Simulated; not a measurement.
# AlCl− (doublet): PBE, r2SCAN, PBE0, B3LYP, CAM-B3LYP, wB97M-V, B2PLYP, RPA-PBE over vertical spin and charge gaps, aug-cc-pVDZ

Aim: run AlCl− (doublet) with these functionals over vertical spin and charge gaps, and hold them against the top wave-function level at the same points.

Method: aug-cc-pVDZ, all electrons in the functionals, frozen cores in the correlation of double hybrids and RPA; program: unnamed code, Gaussian basis.

To be run: PBE, r2SCAN, PBE0, B3LYP, CAM-B3LYP, wB97M-V, B2PLYP, RPA-PBE, at charge -1, doublet; charge -1, quartet; charge 0, singlet; charge 0, triplet (not every functional at every point).

24 further runs of the same task are left out: 11 for a known fault of the program, 6 that didn't finish, 7 set aside as unsound or not needed.

**1. What is computed**

The geometry is a PBE0/def2-TZVPD stationary point (not a proven minimum).

2 atoms, charge -1, spin multiplicity 2.

Atoms are counted from 1 here; the program's logs count them from 0.

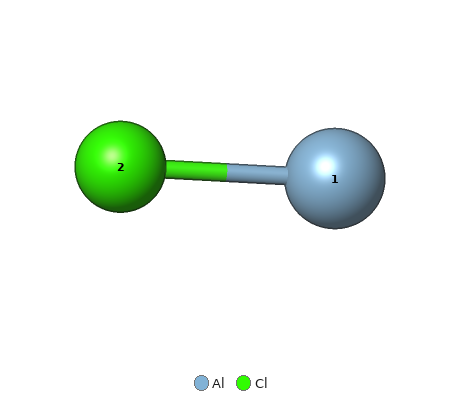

The geometry (aluminium light blue, chlorine green); atoms are numbered from 1 in the order of the file.

No dispersion term is added; wB97M-V holds VV10 nonlocal correlation. B3LYP takes the VWN-RPA correlation.

The geometry shown and the zero of energy belong to the point charge -1, doublet. The yardstick, UCCSDT(Q), and other wave-function levels (R restricted, U unrestricted, valence and pair active spaces) come from earlier runs.

**2. PBE, charge -1, doublet**

in.yaml reads:

```yaml
crystal:
  periodic: [false, false, false]
  atoms:
    - {symbol: Al, position_ang: [0.000000, 0.000000, 0.000000]}
    - {symbol: Cl, position_ang: [0.000000, 0.000000, 2.303900]}
basis:
  gaussian: {orbitals: aug-cc-pVDZ}
total_charge: -1
magnetization: {spin_polarized: true, initial_magnetization: 1}
hamiltonian: {xc: {name: PBE}}
output: {orbitals: {seedname: orbitals}}
```

Run with:

```
dft run in.yaml --threads 1 --pin off --events-out ev --progress --plain --max-ram 2393MiB
```

The program printed, shortened:

```text
Functional definition: PBE
  name "PBE"
  cite "Perdew, Burke & Ernzerhof, Phys. Rev. Lett. 77, 3865 (1996) doi:10.1103/PhysRevLett.77.3865"
  parent pbe
[...]
643 factors; their error is unknown
[...]
mean field -19112.64424023 eV, -702.3767208130 hartree, gradient 4.3e-6 eV, S^2 0.754178; 9 other end points of the search recorded, 0 dependent functions left out
reference -19112.64428281 eV, -702.3767223778 hartree; 16, 15 occupied and 38, 39 virtual orbitals, 643 factors
Total energy: -19112.64428281 eV, -702.3767223778 hartree
```

Wall time 4.1 s (1 thread of Arm Neoverse V1, shared host).

From the report: ⟨S²⟩ of the determinant 0.754 (pure doublet: 0.75).

**3. PBE, charge -1, quartet**

Changes to in.yaml since step 2:

```diff
@@ -8,3 +8,3 @@
 total_charge: -1
-magnetization: {spin_polarized: true, initial_magnetization: 1}
+magnetization: {spin_polarized: true, initial_magnetization: 3}
 hamiltonian: {xc: {name: PBE}}
```

Same command.

The program printed, shortened:

```text
Functional definition: PBE
  name "PBE"
  cite "Perdew, Burke & Ernzerhof, Phys. Rev. Lett. 77, 3865 (1996) doi:10.1103/PhysRevLett.77.3865"
  parent pbe
[...]
643 factors; their error is unknown
[...]
mean field -19110.31804797 eV, -702.2912348240 hartree, gradient 6.4e-5 eV, S^2 3.751001; 5 other end points of the search recorded, 0 dependent functions left out
reference -19110.31809209 eV, -702.2912364455 hartree; 17, 14 occupied and 37, 40 virtual orbitals, 643 factors
Total energy: -19110.31809209 eV, -702.2912364455 hartree
```

Run time: 4 s. Hardware: 1 thread of Arm Neoverse V1, shared host.

From the report: ⟨S²⟩ of the determinant 3.751 (pure quartet: 3.75).

From charge -1, doublet: +224.4 kJ/mol.

**4. PBE, charge 0, singlet**

Changes to in.yaml since step 3:

```diff
@@ -7,4 +7,2 @@
   gaussian: {orbitals: aug-cc-pVDZ}
-total_charge: -1
-magnetization: {spin_polarized: true, initial_magnetization: 3}
 hamiltonian: {xc: {name: PBE}}
```

The command is unchanged.

The program printed, shortened:

```text
Functional definition: PBE
  name "PBE"
  cite "Perdew, Burke & Ernzerhof, Phys. Rev. Lett. 77, 3865 (1996) doi:10.1103/PhysRevLett.77.3865"
  parent pbe
[...]
643 factors; their error is unknown
[...]
mean field -19112.24703613 eV, -702.3621238316 hartree, gradient 7.4e-5 eV, S^2 0.000000; 0 other end points of the search recorded, 0 dependent functions left out
reference -19112.24707234 eV, -702.3621251620 hartree; 15, 15 occupied and 39, 39 virtual orbitals, 643 factors
Total energy: -19112.24707234 eV, -702.3621251620 hartree
```

Run time: 0.84 s. Hardware: 1 thread of Arm Neoverse V1, shared host.

From charge -1, doublet: +38.3 kJ/mol.

**5. PBE, charge 0, triplet**

Changes to in.yaml since step 4:

```diff
@@ -7,2 +7,3 @@
   gaussian: {orbitals: aug-cc-pVDZ}
+magnetization: {spin_polarized: true, initial_magnetization: 2}
 hamiltonian: {xc: {name: PBE}}
```

Same command.

The program printed, shortened:

```text
Functional definition: PBE
  name "PBE"
  cite "Perdew, Burke & Ernzerhof, Phys. Rev. Lett. 77, 3865 (1996) doi:10.1103/PhysRevLett.77.3865"
  parent pbe
[...]
643 factors; their error is unknown
[...]
mean field -19109.31556845 eV, -702.2543943813 hartree, gradient 8.8e-6 eV, S^2 2.001838; 8 other end points of the search recorded, 0 dependent functions left out
reference -19109.31562822 eV, -702.2543965777 hartree; 16, 14 occupied and 38, 40 virtual orbitals, 643 factors
Total energy: -19109.31562822 eV, -702.2543965777 hartree
```

Wall time 5.5 s (1 thread of Arm Neoverse V1, shared host).

From the report: ⟨S²⟩ of the determinant 2.002 (pure triplet: 2.00).

From charge -1, doublet: +321.2 kJ/mol.

**6. r2SCAN, charge -1, doublet**

in.yaml reads:

```yaml
crystal:
  periodic: [false, false, false]
  atoms:
    - {symbol: Al, position_ang: [0.000000, 0.000000, 0.000000]}
    - {symbol: Cl, position_ang: [0.000000, 0.000000, 2.303900]}
basis:
  gaussian: {orbitals: aug-cc-pVDZ}
total_charge: -1
magnetization: {spin_polarized: true, initial_magnetization: 1}
hamiltonian: {xc: {name: r2SCAN}}
```

Same command.

The program printed, shortened:

```text
Functional definition: r2SCAN
  name "r2SCAN"
  cite "Furness, Kaplan, Ning, Perdew & Sun, J. Phys. Chem. Lett. 11, 8208 (2020) doi:10.1021/acs.jpclett.0c02405"
  cite "Furness, Kaplan, Ning, Perdew & Sun, J. Phys. Chem. Lett. 11, 9248 (2020) doi:10.1021/acs.jpclett.0c03077"
  parent r2scan
[...]
643 factors; their error is unknown
[...]
mean field -19119.81465298 eV, -702.6402286213 hartree, gradient 4.1e-5 eV, S^2 0.760020; 8 other end points of the search recorded, 0 dependent functions left out
reference -19119.81473815 eV, -702.6402317510 hartree; 16, 15 occupied and 38, 39 virtual orbitals, 643 factors
Total energy: -19119.81473815 eV, -702.6402317510 hartree
```

It took 11 s on 1 thread of Arm Neoverse V1, shared host.

From the report: ⟨S²⟩ of the determinant 0.760 (pure doublet: 0.75).

**7. r2SCAN, charge -1, quartet**

Changes to in.yaml since step 6:

```diff
@@ -8,3 +8,3 @@
 total_charge: -1
-magnetization: {spin_polarized: true, initial_magnetization: 1}
+magnetization: {spin_polarized: true, initial_magnetization: 3}
 hamiltonian: {xc: {name: r2SCAN}}
```

Same command.

The program printed, shortened:

```text
Functional definition: r2SCAN
  name "r2SCAN"
  cite "Furness, Kaplan, Ning, Perdew & Sun, J. Phys. Chem. Lett. 11, 8208 (2020) doi:10.1021/acs.jpclett.0c02405"
  cite "Furness, Kaplan, Ning, Perdew & Sun, J. Phys. Chem. Lett. 11, 9248 (2020) doi:10.1021/acs.jpclett.0c03077"
  parent r2scan
[...]
643 factors; their error is unknown
[...]
mean field -19117.77501148 eV, -702.5652731784 hartree, gradient 6.3e-5 eV, S^2 3.751992; 5 other end points of the search recorded, 0 dependent functions left out
reference -19117.77509709 eV, -702.5652763246 hartree; 17, 14 occupied and 37, 40 virtual orbitals, 643 factors
Total energy: -19117.77509709 eV, -702.5652763246 hartree
```

Wall time 12 s (1 thread of Arm Neoverse V1, shared host).

From the report: ⟨S²⟩ of the determinant 3.752 (pure quartet: 3.75).

From charge -1, doublet: +196.8 kJ/mol.

**8. r2SCAN, charge 0, singlet**

Changes to in.yaml since step 7:

```diff
@@ -7,4 +7,3 @@
   gaussian: {orbitals: aug-cc-pVDZ}
-total_charge: -1
-magnetization: {spin_polarized: true, initial_magnetization: 3}
 hamiltonian: {xc: {name: r2SCAN}}
+output: {forces: true}
```

The command is unchanged.

The program printed, shortened:

```text
Functional definition: r2SCAN
  name "r2SCAN"
  cite "Furness, Kaplan, Ning, Perdew & Sun, J. Phys. Chem. Lett. 11, 8208 (2020) doi:10.1021/acs.jpclett.0c02405"
  cite "Furness, Kaplan, Ning, Perdew & Sun, J. Phys. Chem. Lett. 11, 9248 (2020) doi:10.1021/acs.jpclett.0c03077"
  parent r2scan
[...]
643 factors; their error is unknown
[...]
mean field -19119.36832847 eV, -702.6238264981 hartree, gradient 6.8e-6 eV, S^2 0.000000; 0 other end points of the search recorded, 0 dependent functions left out
[...]
reference -19119.36834080 eV, -702.6238269509 hartree; 15, 15 occupied and 39, 39 virtual orbitals, 643 factors
Total energy: -19119.36834080 eV, -702.6238269509 hartree
Atom 0 at     0.000000     0.000000     0.000000 Å, force    -0.000000    -0.000000     1.021637 eV/Å
Atom 1 at     0.000000     0.000000     2.303900 Å, force     0.000000     0.000000    -1.021637 eV/Å
Dipole moment:    -0.000000    -0.000000    -0.516457 e Å
```

Run time: 2.1 s. Hardware: 1 thread of Arm Neoverse V1, shared host.

From charge -1, doublet: +43.1 kJ/mol.

**9. r2SCAN, charge 0, triplet**

Changes to in.yaml since step 8:

```diff
@@ -7,3 +7,3 @@
   gaussian: {orbitals: aug-cc-pVDZ}
+magnetization: {spin_polarized: true, initial_magnetization: 2}
 hamiltonian: {xc: {name: r2SCAN}}
-output: {forces: true}
```

Launched as before.

The program printed, shortened:

```text
Functional definition: r2SCAN
  name "r2SCAN"
  cite "Furness, Kaplan, Ning, Perdew & Sun, J. Phys. Chem. Lett. 11, 8208 (2020) doi:10.1021/acs.jpclett.0c02405"
  cite "Furness, Kaplan, Ning, Perdew & Sun, J. Phys. Chem. Lett. 11, 9248 (2020) doi:10.1021/acs.jpclett.0c03077"
  parent r2scan
[...]
643 factors; their error is unknown
[...]
mean field -19116.66449988 eV, -702.5244626299 hartree, gradient 8.5e-5 eV, S^2 2.002891; 1 other end points of the search recorded, 0 dependent functions left out
reference -19116.66452394 eV, -702.5244635143 hartree; 16, 14 occupied and 38, 40 virtual orbitals, 643 factors
Total energy: -19116.66452394 eV, -702.5244635143 hartree
```

Wall time 4.8 s (1 thread of Arm Neoverse V1, shared host).

From the report: ⟨S²⟩ of the determinant 2.003 (pure triplet: 2.00).

From charge -1, doublet: +303.9 kJ/mol.

**10. PBE0, charge -1, doublet**

in.yaml reads:

```yaml
crystal:
  periodic: [false, false, false]
  atoms:
    - {symbol: Al, position_ang: [0.000000, 0.000000, 0.000000]}
    - {symbol: Cl, position_ang: [0.000000, 0.000000, 2.303900]}
basis:
  gaussian: {orbitals: aug-cc-pVDZ}
total_charge: -1
magnetization: {spin_polarized: true, initial_magnetization: 1}
hamiltonian: {xc: {name: PBE0}}
output: {orbitals: {seedname: orbitals}}
```

Launched as before.

The program printed, shortened:

```text
Functional definition: PBE0
  name "PBE0"
  cite "Adamo & Barone, J. Chem. Phys. 110, 6158 (1999) doi:10.1063/1.478522"
  cite "Perdew, Burke & Ernzerhof, Phys. Rev. Lett. 77, 3865 (1996) doi:10.1103/PhysRevLett.77.3865"
  parent pbe
[...]
539 factors; integrals over basis functions are off by at most 8.9e-4 eV
[...]
mean field -19114.26265359 eV, -702.4361964068 hartree, gradient 4.6e-5 eV, S^2 0.756501; 8 other end points of the search recorded, 0 dependent functions left out
reference -19114.26268677 eV, -702.4361976263 hartree; 16, 15 occupied and 38, 39 virtual orbitals, 539 factors
Total energy: -19114.26268677 eV, -702.4361976263 hartree
```

Wall time 5.5 s (1 thread of Arm Neoverse V1, shared host).

From the report: ⟨S²⟩ of the determinant 0.757 (pure doublet: 0.75).

**11. PBE0, charge -1, quartet**

Changes to in.yaml since step 10:

```diff
@@ -8,3 +8,3 @@
 total_charge: -1
-magnetization: {spin_polarized: true, initial_magnetization: 1}
+magnetization: {spin_polarized: true, initial_magnetization: 3}
 hamiltonian: {xc: {name: PBE0}}
```

Launched as before.

The program printed, shortened:

```text
Functional definition: PBE0
  name "PBE0"
  cite "Adamo & Barone, J. Chem. Phys. 110, 6158 (1999) doi:10.1063/1.478522"
  cite "Perdew, Burke & Ernzerhof, Phys. Rev. Lett. 77, 3865 (1996) doi:10.1103/PhysRevLett.77.3865"
  parent pbe
[...]
539 factors; integrals over basis functions are off by at most 8.9e-4 eV
[...]
mean field -19112.00924184 eV, -702.3533850524 hartree, gradient 2.9e-5 eV, S^2 3.751056; 4 other end points of the search recorded, 0 dependent functions left out
reference -19112.00927821 eV, -702.3533863889 hartree; 17, 14 occupied and 37, 40 virtual orbitals, 539 factors
Total energy: -19112.00927821 eV, -702.3533863889 hartree
```

Run time: 3.6 s. Hardware: 1 thread of Arm Neoverse V1, shared host.

From the report: ⟨S²⟩ of the determinant 3.751 (pure quartet: 3.75).

From charge -1, doublet: +217.4 kJ/mol.

**12. PBE0, charge 0, singlet**

in.yaml reads:

```yaml
crystal:
  periodic: [false, false, false]
  atoms:
    - {symbol: Al, position_ang: [0.000000, 0.000000, 0.000000]}
    - {symbol: Cl, position_ang: [0.000000, 0.000000, 2.303900]}
basis:
  gaussian: {orbitals: aug-cc-pVDZ}
hamiltonian: {xc: {name: PBE0}}
output: {forces: true, orbitals: {seedname: orbitals}}
```

Launched as before.

The program printed, shortened:

```text
Functional definition: PBE0
  name "PBE0"
  cite "Adamo & Barone, J. Chem. Phys. 110, 6158 (1999) doi:10.1063/1.478522"
  cite "Perdew, Burke & Ernzerhof, Phys. Rev. Lett. 77, 3865 (1996) doi:10.1103/PhysRevLett.77.3865"
  parent pbe
[...]
539 factors; integrals over basis functions are off by at most 8.9e-4 eV
[...]
mean field -19113.85963846 eV, -702.4213858741 hartree, gradient 8.2e-5 eV, S^2 0.000000; 0 other end points of the search recorded, 0 dependent functions left out
[...]
reference -19113.85966593 eV, -702.4213868836 hartree; 15, 15 occupied and 39, 39 virtual orbitals, 539 factors
Total energy: -19113.85966593 eV, -702.4213868836 hartree
Atom 0 at     0.000000     0.000000     0.000000 Å, force    -0.000000    -0.000000     1.012169 eV/Å
Atom 1 at     0.000000     0.000000     2.303900 Å, force     0.000000    -0.000000    -1.012169 eV/Å
Dipole moment:    -0.000000    -0.000000    -0.559984 e Å
```

It took 1.1 s on 1 thread of Arm Neoverse V1, shared host.

From charge -1, doublet: +38.9 kJ/mol.

**13. PBE0, charge 0, triplet**

Changes to in.yaml since step 12:

```diff
@@ -7,3 +7,4 @@
   gaussian: {orbitals: aug-cc-pVDZ}
+magnetization: {spin_polarized: true, initial_magnetization: 2}
 hamiltonian: {xc: {name: PBE0}}
-output: {forces: true, orbitals: {seedname: orbitals}}
+output: {orbitals: {seedname: orbitals}}
```

Same command.

The program printed, shortened:

```text
Functional definition: PBE0
  name "PBE0"
  cite "Adamo & Barone, J. Chem. Phys. 110, 6158 (1999) doi:10.1063/1.478522"
  cite "Perdew, Burke & Ernzerhof, Phys. Rev. Lett. 77, 3865 (1996) doi:10.1103/PhysRevLett.77.3865"
  parent pbe
[...]
539 factors; integrals over basis functions are off by at most 8.9e-4 eV
[...]
mean field -19110.97427018 eV, -702.3153505456 hartree, gradient 3.7e-5 eV, S^2 2.002403; 1 other end points of the search recorded, 0 dependent functions left out
reference -19110.97430965 eV, -702.3153519960 hartree; 16, 14 occupied and 38, 40 virtual orbitals, 539 factors
Total energy: -19110.97430965 eV, -702.3153519960 hartree
```

It took 2.5 s on 1 thread of Arm Neoverse V1, shared host.

From the report: ⟨S²⟩ of the determinant 2.002 (pure triplet: 2.00).

From charge -1, doublet: +317.3 kJ/mol.

**14. B3LYP, charge -1, doublet**

in.yaml reads:

```yaml
crystal:
  periodic: [false, false, false]
  atoms:
    - {symbol: Al, position_ang: [0.000000, 0.000000, 0.000000]}
    - {symbol: Cl, position_ang: [0.000000, 0.000000, 2.303900]}
basis:
  gaussian: {orbitals: aug-cc-pVDZ}
total_charge: -1
magnetization: {spin_polarized: true, initial_magnetization: 1}
hamiltonian: {xc: {name: B3LYP}}
```

Same command.

The program printed, shortened:

```text
Functional definition: B3LYP
  name "B3LYP"
  cite "Stephens, Devlin, Chabalowski & Frisch, J. Phys. Chem. 98, 11623 (1994) doi:10.1021/j100096a001"
  cite "Becke, Phys. Rev. A 38, 3098 (1988) doi:10.1103/PhysRevA.38.3098"
  cite "Lee, Yang & Parr, Phys. Rev. B 37, 785 (1988) doi:10.1103/PhysRevB.37.785"
  cite "Vosko, Wilk & Nusair, Can. J. Phys. 58, 1200 (1980) doi:10.1139/p80-159"
[...]
539 factors; integrals over basis functions are off by at most 8.9e-4 eV
[...]
mean field -19122.47752319 eV, -702.7380872965 hartree, gradient 2.2e-5 eV, S^2 0.753737; 9 other end points of the search recorded, 0 dependent functions left out
reference -19122.47770735 eV, -702.7380940642 hartree; 16, 15 occupied and 38, 39 virtual orbitals, 539 factors
Total energy: -19122.47770735 eV, -702.7380940642 hartree
```

It took 5.5 s on 1 thread of Arm Neoverse V1, shared host.

From the report: ⟨S²⟩ of the determinant 0.754 (pure doublet: 0.75).

**15. B3LYP, charge -1, quartet**

Changes to in.yaml since step 14:

```diff
@@ -8,3 +8,3 @@
 total_charge: -1
-magnetization: {spin_polarized: true, initial_magnetization: 1}
+magnetization: {spin_polarized: true, initial_magnetization: 3}
 hamiltonian: {xc: {name: B3LYP}}
```

Launched as before.

The program printed, shortened:

```text
Functional definition: B3LYP
  name "B3LYP"
  cite "Stephens, Devlin, Chabalowski & Frisch, J. Phys. Chem. 98, 11623 (1994) doi:10.1021/j100096a001"
  cite "Becke, Phys. Rev. A 38, 3098 (1988) doi:10.1103/PhysRevA.38.3098"
  cite "Lee, Yang & Parr, Phys. Rev. B 37, 785 (1988) doi:10.1103/PhysRevB.37.785"
  cite "Vosko, Wilk & Nusair, Can. J. Phys. 58, 1200 (1980) doi:10.1139/p80-159"
[...]
539 factors; integrals over basis functions are off by at most 8.9e-4 eV
[...]
mean field -19119.91766153 eV, -702.6440141154 hartree, gradient 2.0e-5 eV, S^2 3.751261; 7 other end points of the search recorded, 0 dependent functions left out
reference -19119.91783503 eV, -702.6440204915 hartree; 17, 14 occupied and 37, 40 virtual orbitals, 539 factors
Total energy: -19119.91783503 eV, -702.6440204915 hartree
```

It took 6.5 s on 1 thread of Arm Neoverse V1, shared host.

From the report: ⟨S²⟩ of the determinant 3.751 (pure quartet: 3.75).

From charge -1, doublet: +247.0 kJ/mol.

**16. B3LYP, charge 0, singlet**

Changes to in.yaml since step 15:

```diff
@@ -7,4 +7,2 @@
   gaussian: {orbitals: aug-cc-pVDZ}
-total_charge: -1
-magnetization: {spin_polarized: true, initial_magnetization: 3}
 hamiltonian: {xc: {name: B3LYP}}
```

Launched as before.

The program printed, shortened:

```text
Functional definition: B3LYP
  name "B3LYP"
  cite "Stephens, Devlin, Chabalowski & Frisch, J. Phys. Chem. 98, 11623 (1994) doi:10.1021/j100096a001"
  cite "Becke, Phys. Rev. A 38, 3098 (1988) doi:10.1103/PhysRevA.38.3098"
  cite "Lee, Yang & Parr, Phys. Rev. B 37, 785 (1988) doi:10.1103/PhysRevB.37.785"
  cite "Vosko, Wilk & Nusair, Can. J. Phys. 58, 1200 (1980) doi:10.1139/p80-159"
[...]
539 factors; integrals over basis functions are off by at most 8.9e-4 eV
[...]
mean field -19122.12608368 eV, -702.7251721325 hartree, gradient 4.5e-5 eV, S^2 0.000000; 0 other end points of the search recorded, 0 dependent functions left out
reference -19122.12627457 eV, -702.7251791477 hartree; 15, 15 occupied and 39, 39 virtual orbitals, 539 factors
Total energy: -19122.12627457 eV, -702.7251791477 hartree
```

Wall time 1.2 s (1 thread of Arm Neoverse V1, shared host).

From charge -1, doublet: +33.9 kJ/mol.

**17. B3LYP, charge 0, triplet**

Changes to in.yaml since step 16:

```diff
@@ -7,2 +7,3 @@
   gaussian: {orbitals: aug-cc-pVDZ}
+magnetization: {spin_polarized: true, initial_magnetization: 2}
 hamiltonian: {xc: {name: B3LYP}}
```

Launched as before.

The program printed, shortened:

```text
Functional definition: B3LYP
  name "B3LYP"
  cite "Stephens, Devlin, Chabalowski & Frisch, J. Phys. Chem. 98, 11623 (1994) doi:10.1021/j100096a001"
  cite "Becke, Phys. Rev. A 38, 3098 (1988) doi:10.1103/PhysRevA.38.3098"
  cite "Lee, Yang & Parr, Phys. Rev. B 37, 785 (1988) doi:10.1103/PhysRevB.37.785"
  cite "Vosko, Wilk & Nusair, Can. J. Phys. 58, 1200 (1980) doi:10.1139/p80-159"
[...]
539 factors; integrals over basis functions are off by at most 8.9e-4 eV
[...]
mean field -19119.01546559 eV, -702.6108590263 hartree, gradient 2.1e-5 eV, S^2 2.002259; 1 other end points of the search recorded, 0 dependent functions left out
reference -19119.01568715 eV, -702.6108671684 hartree; 16, 14 occupied and 38, 40 virtual orbitals, 539 factors
Total energy: -19119.01568715 eV, -702.6108671684 hartree
```

It took 2.7 s on 1 thread of Arm Neoverse V1, shared host.

From the report: ⟨S²⟩ of the determinant 2.002 (pure triplet: 2.00).

From charge -1, doublet: +334.0 kJ/mol.

**18. CAM-B3LYP, charge -1, doublet**

Changes to in.yaml since step 17:

```diff
@@ -7,3 +7,4 @@
   gaussian: {orbitals: aug-cc-pVDZ}
-magnetization: {spin_polarized: true, initial_magnetization: 2}
-hamiltonian: {xc: {name: B3LYP}}
+total_charge: -1
+magnetization: {spin_polarized: true, initial_magnetization: 1}
+hamiltonian: {xc: {name: CAM-B3LYP}}
```

Same command.

The program printed, shortened:

```text
Functional definition: CAM-B3LYP
  name "CAM-B3LYP"
  cite "Yanai, Tew & Handy, Chem. Phys. Lett. 393, 51 (2004) doi:10.1016/j.cplett.2004.06.011"
  cite "Iikura, Tsuneda, Yanai & Hirao, J. Chem. Phys. 115, 3540 (2001) doi:10.1063/1.1383587"
  cite "Becke, Phys. Rev. A 38, 3098 (1988) doi:10.1103/PhysRevA.38.3098"
  cite "Lee, Yang & Parr, Phys. Rev. B 37, 785 (1988) doi:10.1103/PhysRevB.37.785"
[...]
539 factors; integrals over basis functions are off by at most 8.9e-4 eV
224 factors; integrals over basis functions are off by at most 9.8e-6 eV
[...]
mean field -19121.85504457 eV, -702.7152116290 hartree, gradient 2.3e-5 eV, S^2 0.755962; 3 other end points of the search recorded, 0 dependent functions left out
reference -19121.85513274 eV, -702.7152148691 hartree; 16, 15 occupied and 38, 39 virtual orbitals, 539 factors
Total energy: -19121.85513274 eV, -702.7152148691 hartree
```

Wall time 2.7 s (1 thread of Arm Neoverse V1, shared host).

From the report: ⟨S²⟩ of the determinant 0.756 (pure doublet: 0.75).

(Continued in part 2 of 2.)
